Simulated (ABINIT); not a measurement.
**AlAs (F-43m): a self-consistent loop beyond G0W0, cycle by cycle**

Wanted: G0W0 and self-consistent gaps of AlAs (F-43m), with the cost of the cycles.

Main program and level: ABINIT 10.8.3; LDA and many-body steps on it, plane waves.

**Experimental background.**

- Gap 3.018 eV: lowest direct gap at Gamma; earlier measurement quoted from literature, technique not stated; 300 K; bulk crystal (pure AlAs, literature value used as model input) (quoted in “Simultaneous Measurement of Mid-Infrared Refractive Indices in Thin-Film Heterostructures: Methodology and Results for GaAs/AlGaAs”, 2023, arxiv:2301.08293).

## 1. The structure

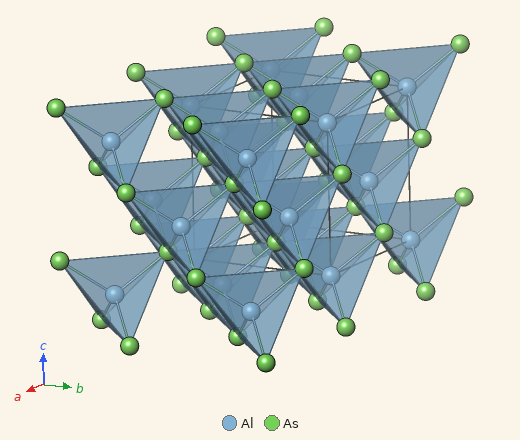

The starting structure, seen slightly off an axis (aluminium light blue, arsenic green). 2×1×1 cells are drawn. This picture shows the conventional cell, with its axes. Some periodic images of atoms are drawn too.

The cell and positions come from the Crystallography Open Database and are kept as given unless a step says otherwise.

## 2. Empty states on the mesh, 4×4×4 mesh, 239 bands

This step: ABINIT 10.8.3; DFT, LDA, plane waves, norm-conserving pseudopotentials.

The sums over transitions need many empty states on a uniform mesh; this step solves for them.

Input file run.abi:

```
acell 3*1.0 Angstrom
rprim 
  0.000000000000 2.830400000000 2.830400000000
  2.830400000000 0.000000000000 2.830400000000
  2.830400000000 2.830400000000 -0.000000000000
ntypat 2
znucl 13 33
natom 2
typat 1 2
xred 
  0.000000000000 0.000000000000 0.000000000000
  0.250000000000 0.250000000000 0.250000000000
pp_dirpath "pseudos"
pseudos "Al.upf, As.upf"
ecut 44
ngkpt 4 4 4
nshiftk 1
shiftk 0 0 0
kptopt 1
chksymbreak 0
irdden 1
istwfk *1
nband 239
prtvol 0
optdriver 6
gwr_task "HDIAGO"
paral_kgb 0
occopt 1
indata_prefix "in"
outdata_prefix "out"
tmpdata_prefix "tmp"
```

Run with:

```console
$ OMP_NUM_THREADS=1 mpirun -n 4 abinit run.abi > log
```

The program printed:

```text
.Version 10.8.3 of ABINIT. v10.8.2 released Aug 2026.

 Symmetries : space group F-4 3 m (#216); Bravais cF (face-center cubic)
[... echo of the input left out ...]
== DATASET  1 ==================================================================
-   mpi_nproc: 4, omp_nthreads: 1 (-1 if OMP is not activated)

--- !DatasetInfo
iteration_state: {dtset: 1, }
dimensions: {natom: 2, nkpt: 8, mband: 239, nsppol: 1, nspinor: 1, nspden: 1, mpw: 4314, }
cutoff_energies: {ecut:  44.0, pawecutdg:  -1.0, }
[...]
Indirect band gap semiconductor
 Fundamental gap:     1.346 (eV)
   VBM:     4.505 (eV) at k: [ 0.0000E+00,  0.0000E+00,  0.0000E+00]
   CBM:     5.851 (eV) at k: [ 5.0000E-01,  5.0000E-01,  0.0000E+00]
 Direct gap:         1.833 (eV) at k: [ 0.0000E+00,  0.0000E+00,  0.0000E+00]

== END DATASET(S) ==============================================================
================================================================================

 -outvars: echo values of variables after computation  --------
           etotal      0.0000000000E+00
            nband         239
             nkpt           8
          spgroup         216
 [... the other variables as echoed above ...]

 Calculation completed.
```

The job ended after 1.9 min (4 MPI ranks of Arm Neoverse V1, shared host; peak memory 4.2 GiB).

This step gave:

- gap: 1.346 eV
- k of the valence top: 0, 0, 0
- k of the conduction bottom: 0.5, 0.5, 0
- least direct gap: 1.833 eV
- k points computed: 8
- lowest point of the top converged band, above the valence top: 153.2469 eV

On this mesh the gap is 1.346 eV.

The density comes from a self-consistent run that is not shown.

## 3. Screening, 4×4×4 mesh, 231 bands, screening to 244.9 eV

The RPA dielectric matrix is built and inverted for each q.

This step: RPA screening on LDA, plane waves, norm-conserving pseudopotentials.

Edit run.abi of step 2 so:

```diff
@@ -20,10 +20,11 @@
 chksymbreak 0
-irdden 1
 istwfk *1
-nband 239
-prtvol 0
-optdriver 6
-gwr_task "HDIAGO"
-paral_kgb 0
 occopt 1
+irdwfk 1
+optdriver 3
+nband 231
+ecuteps 9
+inclvkb 2
+awtr 1
+symchi 1
 indata_prefix "in"
```

The program printed:

```text
.Version 10.8.3 of ABINIT. v10.8.2 released Aug 2026.

 Symmetries : space group F-4 3 m (#216); Bravais cF (face-center cubic)
[... echo of the input left out ...]
== DATASET  1 ==================================================================
-   mpi_nproc: 4, omp_nthreads: 1 (-1 if OMP is not activated)

--- !DatasetInfo
iteration_state: {dtset: 1, }
dimensions: {natom: 2, nkpt: 8, mband: 231, nsppol: 1, nspinor: 1, nspden: 1, mpw: 4314, }
cutoff_energies: {ecut:  44.0, pawecutdg:  -1.0, }
electrons: {nelect:   2.60000000E+01, charge:   0.00000000E+00, occopt:   1.00000000E+00, tsmear:   1.00000000E-02, }

 SCREENING: Calculation of the susceptibility and dielectric matrices

 Based on a program developped by R.W. Godby, V. Olevano, G. Onida, and L. Reining.
 Incorporated in ABINIT by V. Olevano, G.-M. Rignanese, and M. Torrent.
.Using double precision arithmetic ; gwpc =  8

[... cell and pseudopotentials left out ...]
--------------------------------------------------------------------------------

 ==== K-mesh for the wavefunctions ====
 Number of points in the irreducible wedge :     8
[... list of points left out ...]
 Together with 24 symmetry operations and time-reversal symmetry
 yields    64 points in the full Brillouin Zone.

 ==== Q-mesh for the screening function ====
 Number of points in the irreducible wedge :     8
[... list of points left out ...]
 Together with 24 symmetry operations and time-reversal symmetry
 yields    64 points in the full Brillouin Zone.

 setmesh: FFT mesh size selected  =    36x   36x   36
          total number of points  =        46656

 vcoul_init : cutoff-mode = AUXILIARY_FUNCTION
 q-points for optical limit:   1
     1)      0.000010    0.000020    0.000030

- screening: taking advantage of time-reversal symmetry
- Maximum band index for partially occupied states nbvw = 13
- Remaining bands to be divided among processors   nbcw = 218
- Number of bands treated by each node ~54

 Number of electrons calculated from density =   26.0000; Expected =   26.0000
 average of density, n =  0.084958
 r_s =    1.4111
 omega_plasma =   28.1162 [eV]

 calculating chi0 at frequencies [eV] :
  1    0.000000E+00    0.000000E+00
  2    0.000000E+00    2.811624E+01

--------------------------------------------------------------------------------
  q-point number  1        q = ( 0.000000, 0.000000, 0.000000) [r.l.u.]
--------------------------------------------------------------------------------
[... chi0 elements left out ...]
 For q-point:  0.000010 0.000020 0.000030
  dielectric constant =  15.7764
  dielectric constant without local fields =  17.6362

  Average fulfillment of the sum rule on Im[epsilon] for q-point    1 :     60.55  [%]
[... wings left out ...]
  q-point number  2        q = ( 0.250000, 0.000000, 0.000000) [r.l.u.]
--------------------------------------------------------------------------------
[... chi0 elements left out ...]
  Average fulfillment of the sum rule on Im[epsilon] for q-point    2 :     66.67  [%]

 [... 6 further q-points ...]
```

Elapsed: 2.6 min, on 4 MPI ranks; peak memory 2.1 GiB; 11 min of CPU time.

Numbers from this step:

```
ε∞ with local fields, on this mesh, along the program's q direction : 15.78
the same without local fields                                       : 17.64
plasma frequency                                                    : 28.12 eV
plane waves in the screening matrix                                 : 411
```

Local fields lower ε∞ by 11 %. On a Γ-centred mesh this coarse the value itself is usually too large, while a short band sum pulls it down.

## 4. G0W0

The self-energy is evaluated for the states that the input lists, and the levels follow from it, in one-shot runs by the linearised quasiparticle equation.

This step: G0W0 on LDA, plane waves, norm-conserving pseudopotentials.

Edit run.abi of step 3 so:

```diff
@@ -23,8 +23,19 @@
 irdwfk 1
-optdriver 3
+optdriver 4
 nband 231
+gwcalctyp 0
+ecutsigx 44
+symsigma 1
+nkptgw 3
+kptgw 
+  0.0000000000 0.0000000000 0.0000000000
+  0.5000000000 0.5000000000 0.0000000000
+  0.5000000000 0.0000000000 0.0000000000
+bdgw 
+  11 17
+  12 15
+  12 16
 ecuteps 9
-inclvkb 2
-awtr 1
-symchi 1
+irdscr 1
+ppmodel 1
 indata_prefix "in"
```

The program printed:

```text
.Version 10.8.3 of ABINIT. v10.8.2 released Aug 2026.

 Symmetries : space group F-4 3 m (#216); Bravais cF (face-center cubic)
[... echo of the input left out ...]
== DATASET  1 ==================================================================
-   mpi_nproc: 4, omp_nthreads: 1 (-1 if OMP is not activated)

--- !DatasetInfo
iteration_state: {dtset: 1, }
dimensions: {natom: 2, nkpt: 8, mband: 231, nsppol: 1, nspinor: 1, nspden: 1, mpw: 4314, }
cutoff_energies: {ecut:  44.0, pawecutdg:  -1.0, }
electrons: {nelect:   2.60000000E+01, charge:   0.00000000E+00, occopt:   1.00000000E+00, tsmear:   1.00000000E-02, }

 SIGMA: Calculation of the GW corrections

 Based on a program developped by R.W. Godby, V. Olevano, G. Onida, and L. Reining.
 Incorporated in ABINIT by V. Olevano, G.-M. Rignanese, and M. Torrent.
.Using double precision arithmetic ; gwpc =  8

[... cell and pseudopotentials left out ...]
--------------------------------------------------------------------------------

 ==== K-mesh for the wavefunctions ====
 Number of points in the irreducible wedge :     8
[... list of points left out ...]
 Together with 24 symmetry operations and time-reversal symmetry
 yields    64 points in the full Brillouin Zone.

 ==== Q-mesh for screening function ====
 Number of points in the irreducible wedge :     8
[... list of points left out ...]
 Together with 24 symmetry operations and time-reversal symmetry
 yields    64 points in the full Brillouin Zone.

 vcoul_init : cutoff-mode = AUXILIARY_FUNCTION
 q-points for optical limit:   1
     1)      0.000010    0.000020    0.000030
 setmesh: FFT mesh size selected  =    45x   45x   45
          total number of points  =        91125

 Number of electrons calculated from density =   26.0000; Expected =   26.0000
 average of density, n =  0.084958
 r_s =    1.4111
 omega_plasma =   28.1162 [eV]

 === KS Band Gaps ===
  >>>> For spin  1
   Minimum direct gap =   1.8333 [eV], located at k-point      :   0.0000  0.0000  0.0000
   Fundamental gap    =   1.3462 [eV], Top of valence bands at :   0.0000  0.0000  0.0000
                                       Bottom of conduction at :   0.5000  0.5000  0.0000
 SIGMA fundamental parameters:
 PLASMON POLE MODEL  1
 number of plane-waves for SigmaX                 4279
 number of plane-waves for SigmaC and W            411
 number of plane-waves for wavefunctions          4279
 number of bands                                   231
 number of independent spin polarizations            1
 number of spinorial components                      1
 number of k-points in IBZ                           8
 number of q-points in IBZ                           8
 number of symmetry operations                      24
 number of k-points in BZ                           64
 number of q-points in BZ                           64
 number of frequencies for dSigma/dE                 9
 frequency step for dSigma/dE [eV]                0.25
 number of omega for Sigma on real axis              0
 max omega for Sigma on real axis  [eV]           0.00
 zcut for avoiding poles [eV]                     0.10

 EPSILON^-1 parameters (SCR file):
 dimension of the eps^-1 matrix on file            411
 dimension of the eps^-1 matrix used               411
 number of plane-waves for wavefunctions          4279
 number of bands                                   231
 number of q-points in IBZ                           8
 number of frequencies                               2
 number of real frequencies                          1
 number of imag frequencies                          1

 matrix elements of self-energy operator (all in [eV])

 Perturbative Calculation

--- !SelfEnergy_ee
iteration_state: {dtset: 1, }
kpoint     : [   0.000,    0.000,    0.000, ]
spin       : 1
KS_gap     :    1.833
QP_gap     :    2.667
Delta_QP_KS:    0.833
data: !SigmaeeData |
     Band     E0 <VxcDFT>   SigX SigC(E0)      Z dSigC/dE  Sig(E)    E-E0       E
       11   4.505 -13.368 -15.024   1.058   0.784  -0.276 -13.837  -0.469   4.036
       12   4.505 -13.368 -15.024   1.058   0.784  -0.276 -13.837  -0.469   4.036
       13   4.505 -13.368 -15.024   1.058   0.784  -0.276 -13.837  -0.469   4.036
       14   6.338 -12.293  -7.764  -4.069   0.792  -0.262 -11.929   0.364   6.702
       15   8.762  -9.648  -5.058  -4.495   0.785  -0.274  -9.573   0.074   8.837
       16   8.762  -9.648  -5.058  -4.495   0.785  -0.274  -9.573   0.074   8.837
[...]
--- !SelfEnergy_ee
iteration_state: {dtset: 1, }
kpoint     : [   0.500,    0.500,    0.000, ]
spin       : 1
KS_gap     :    3.520
QP_gap     :    4.265
Delta_QP_KS:    0.744
data: !SigmaeeData |
     Band     E0 <VxcDFT>   SigX SigC(E0)      Z dSigC/dE  Sig(E)    E-E0       E
[...]
--- !SelfEnergy_ee
iteration_state: {dtset: 1, }
kpoint     : [   0.500,    0.000,    0.000, ]
spin       : 1
KS_gap     :    2.830
QP_gap     :    3.586
Delta_QP_KS:    0.756
data: !SigmaeeData |
     Band     E0 <VxcDFT>   SigX SigC(E0)      Z dSigC/dE  Sig(E)    E-E0       E
[...]
14   6.511 -10.511  -6.266  -4.005   0.794  -0.259 -10.321   0.190   6.701
       15   9.157  -9.434  -4.697  -4.545   0.788  -0.268  -9.283   0.151   9.309
       16   9.157  -9.434  -4.697  -4.545   0.788  -0.268  -9.283   0.151   9.309

== END DATASET(S) ==============================================================
================================================================================

 -outvars: echo values of variables after computation  --------
           etotal      0.0000000000E+00
            nband         231
             nkpt           8
          spgroup         216
 [... the other variables as echoed above ...]

 Calculation completed.
```

Elapsed: 86 s, on 4 MPI ranks; peak memory 2.2 GiB; 5.7 min of CPU time.

Numbers from this step:

* G0W0 gap on the points computed: 1.887 eV
* starting gap on the mesh: 1.346 eV
* k of the valence top: 0, 0, 0
* k of the conduction bottom: 0.5, 0.5, 0
* Z at the valence top: 0.784
* Z at the conduction bottom: 0.802
* least direct G0W0 gap on the computed points: 2.666 eV

The gap on the mesh goes from 1.35 eV to 1.89 eV, a correction of +0.54 eV.

## 5. evGW0, cycle 1

This step: evGW0 on LDA, plane waves, norm-conserving pseudopotentials.

Edit run.abi of step 4 so:

```diff
@@ -25,14 +25,24 @@
 nband 231
-gwcalctyp 0
+gwcalctyp 10
 ecutsigx 44
 symsigma 1
-nkptgw 3
+nkptgw 8
 kptgw 
   0.0000000000 0.0000000000 0.0000000000
+  0.2500000000 0.0000000000 0.0000000000
+  0.5000000000 0.0000000000 0.0000000000
+  0.2500000000 0.2500000000 0.0000000000
+  0.5000000000 0.2500000000 0.0000000000
+  -0.2500000000 0.2500000000 0.0000000000
   0.5000000000 0.5000000000 0.0000000000
-  0.5000000000 0.0000000000 0.0000000000
+  -0.2500000000 0.5000000000 0.2500000000
 bdgw 
   11 17
-  12 15
-  12 16
+  11 17
+  11 17
+  11 17
+  11 17
+  11 17
+  11 17
+  11 17
 ecuteps 9
```

The program printed:

```text
.Version 10.8.3 of ABINIT. v10.8.2 released Aug 2026.

 Symmetries : space group F-4 3 m (#216); Bravais cF (face-center cubic)
[... echo of the input left out ...]
== DATASET  1 ==================================================================
-   mpi_nproc: 4, omp_nthreads: 1 (-1 if OMP is not activated)

--- !DatasetInfo
iteration_state: {dtset: 1, }
dimensions: {natom: 2, nkpt: 8, mband: 231, nsppol: 1, nspinor: 1, nspden: 1, mpw: 4314, }
cutoff_energies: {ecut:  44.0, pawecutdg:  -1.0, }
electrons: {nelect:   2.60000000E+01, charge:   0.00000000E+00, occopt:   1.00000000E+00, tsmear:   1.00000000E-02, }

 SIGMA: Calculation of the GW corrections

 Based on a program developped by R.W. Godby, V. Olevano, G. Onida, and L. Reining.
 Incorporated in ABINIT by V. Olevano, G.-M. Rignanese, and M. Torrent.
.Using double precision arithmetic ; gwpc =  8

[... cell and pseudopotentials left out ...]
--------------------------------------------------------------------------------

 ==== K-mesh for the wavefunctions ====
 Number of points in the irreducible wedge :     8
[... list of points left out ...]
 Together with 24 symmetry operations and time-reversal symmetry
 yields    64 points in the full Brillouin Zone.

 ==== Q-mesh for screening function ====
 Number of points in the irreducible wedge :     8
[... list of points left out ...]
 Together with 24 symmetry operations and time-reversal symmetry
 yields    64 points in the full Brillouin Zone.

 vcoul_init : cutoff-mode = AUXILIARY_FUNCTION
 q-points for optical limit:   1
     1)      0.000010    0.000020    0.000030
 setmesh: FFT mesh size selected  =    45x   45x   45
          total number of points  =        91125

 Number of electrons calculated from density =   26.0000; Expected =   26.0000
[...]
spin       : 1
KS_gap     :    3.520
QP_gap     :    4.265
Delta_QP_KS:    0.744
data: !SigmaeeData |
     Band     E_DFT   <VxcDFT>   E(N-1)  <Hhartree>   SigX  SigC[E(N-1)]    Z     dSigC/dE  Sig[E(N)]  DeltaE  E(N)_pert E(N)_diago
[...]
--- !SelfEnergy_ee
iteration_state: {dtset: 1, }
kpoint     : [  -0.250,    0.500,    0.250, ]
spin       : 1
KS_gap     :    7.098
QP_gap     :    7.976
Delta_QP_KS:    0.878
data: !SigmaeeData |
     Band     E_DFT   <VxcDFT>   E(N-1)  <Hhartree>   SigX  SigC[E(N-1)]    Z     dSigC/dE  Sig[E(N)]  DeltaE  E(N)_pert E(N)_diago
[...]
16    10.120    -9.780    10.120    19.900    -4.541    -5.043     0.777    -0.287    -9.628     0.152    10.272    10.529
       17    10.495    -9.323    10.495    19.818    -4.501    -4.658     0.788    -0.269    -9.194     0.129    10.624    10.659

 New Fermi energy :        1.809395E-01 Ha ,    4.923616E+00 eV

 === QP Band Gaps ===
  >>>> For spin  1
   Minimum direct gap =   2.8917 [eV], located at k-point      :   0.0000  0.0000  0.0000
   Fundamental gap    =   2.0345 [eV], Top of valence bands at :   0.0000  0.0000  0.0000
                                       Bottom of conduction at :   0.5000  0.5000  0.0000

 writing QP data on file : out_QPS

 Convergence of QP corrections
 >>>>> For spin  1 <<<<<
.  kptgw no:  1; Maximum DeltaE = (   0.000   0.000) for band index:  3
.  kptgw no:  2; Maximum DeltaE = (   0.000   0.000) for band index:  1
.  kptgw no:  3; Maximum DeltaE = (   0.074   0.000) for band index:  1
[...]
.  kptgw no:  7; Maximum DeltaE = (   0.270   0.000) for band index:  1
.  kptgw no:  8; Maximum DeltaE = (   0.206  -0.000) for band index:  1

== END DATASET(S) ==============================================================
================================================================================

 -outvars: echo values of variables after computation  --------
           etotal      0.0000000000E+00
            nband         231
             nkpt           8
          spgroup         216
 [... the other variables as echoed above ...]

 Calculation completed.
```

Elapsed: 8.7 min, on 4 MPI ranks; peak memory 2.3 GiB; 35 min of CPU time.

Numbers from this step:

| Property | Result |
| --- | --- |
| quasiparticle gap on the mesh | 2.035 eV |
| gap of the density functional on the mesh | 1.346 eV |
| k of the valence top | 0, 0, 0 |
| k of the conduction bottom | 0.5, 0.5, 0 |
| Z at the valence top | 0.784 |
| Z at the conduction bottom | 0.802 |
| least direct quasiparticle gap on the computed points | 2.892 eV |

Against G0W0 in ABINIT (4×4×4 mesh, 231 bands, screening to 244.9 eV, Godby-Needs plasmon pole), the gap moves by +0.148 eV. This first cycle still uses the starting levels; it takes the full correction, at all points of the mesh, and its linearised value is 1.887 eV.

## 6. evGW0, cycle 2

The corrected levels of the last cycle go back in.

Edit run.abi of step 5 so:

```diff
@@ -50,2 +50,3 @@
 ppmodel 1
+irdqps 1
 indata_prefix "in"
```

The program printed:

```text
.Version 10.8.3 of ABINIT. v10.8.2 released Aug 2026.

 Symmetries : space group F-4 3 m (#216); Bravais cF (face-center cubic)
[... echo of the input left out ...]
== DATASET  1 ==================================================================
-   mpi_nproc: 4, omp_nthreads: 1 (-1 if OMP is not activated)

--- !DatasetInfo
iteration_state: {dtset: 1, }
dimensions: {natom: 2, nkpt: 8, mband: 231, nsppol: 1, nspinor: 1, nspden: 1, mpw: 4314, }
cutoff_energies: {ecut:  44.0, pawecutdg:  -1.0, }
[...]
.  kptgw no:  3; Maximum DeltaE = (  -0.017   0.000) for band index:  1
[...]
.  kptgw no:  7; Maximum DeltaE = (  -0.051   0.000) for band index:  1
.  kptgw no:  8; Maximum DeltaE = (  -0.036  -0.000) for band index:  1

== END DATASET(S) ==============================================================
================================================================================

 -outvars: echo values of variables after computation  --------
           etotal      0.0000000000E+00
            nband         231
             nkpt           8
          spgroup         216
 [... the other variables as echoed above ...]

 Calculation completed.
```

It took 8.7 min on 4 MPI ranks; peak memory 2.3 GiB.

Numbers from this step:

```yaml
quasiparticle_gap_on_the_mesh: 1.970 eV
gap_of_the_density_functional_on_the_mesh: 1.346 eV
k_of_the_valence_top: 0, 0, 0
k_of_the_conduction_bottom: 0.5, 0.5, 0
least_direct_quasiparticle_gap_on_the_computed_points: 2.763 eV
```

Against the cycle before, the gap moves by −0.065 eV.

(Continued in part 2 of 3.)

[Paths, hosts, dates, memory and timing lines, banners, echoed tables and standing remarks are left out of the program output.]

[Logs are printed without paths, hosts, clocks, repeated set-up lines and the standing remarks that a program may print on its own settings, such as how far it seeks lower states.]

[Runs of the session that timed out or met a known fault of the program may be left out.]

[Hosts, paths, dates, database ids (printed as entryN), source tags and the programs' standing remarks are cut or masked in the printed files.]

[G0W0 gaps are taken among the corrected bands and points alone; a level outside them can change the order at an edge.]

[Where the unnamed code stands beside ABINIT at settings called matched, ABINIT's density can come from a denser mesh and the files from another edition; pairs whose starting gaps differed by over 0.03 eV were left out, so agreement reads better than it is.]
